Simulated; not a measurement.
# Atoms in RuAs

RuAs in the orthorhombic space group Pnma, a = 5.697 Å, b = 3.294 Å and c = 6.352 Å. Cell and atoms were relaxed with PBEsol.

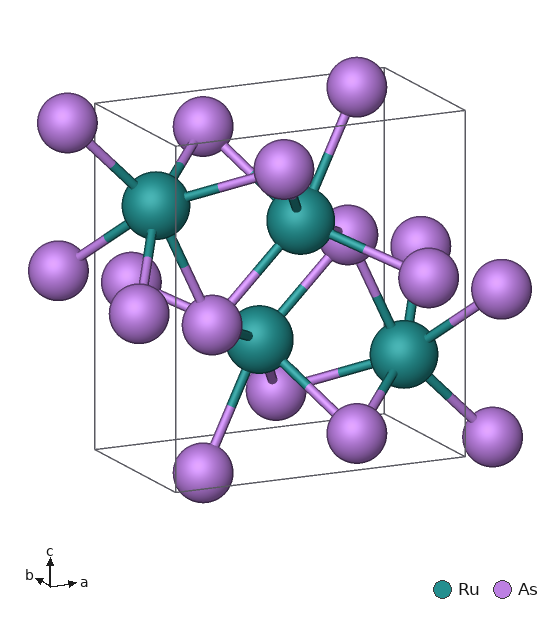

The frame is the conventional cell. Atoms beyond the cell are drawn where they complete the neighbours of those inside.

Around each Ru lie six As, three at 2.45–2.47 Å and three at 2.53–2.57 Å. Each As is bound to six Ru. Taken together, the bonds run through the whole crystal in three dimensions.

With 4 formula units in a cell of 119.2 Å³ the density is 9.81 g/cm³.

The run (cell relaxation, PBEsol, AsRu, 8 atoms, k-mesh 6×10×6, cutoff 1142.9 eV) took 4.2 min on 8 threads of Arm Neoverse V1, shared host.
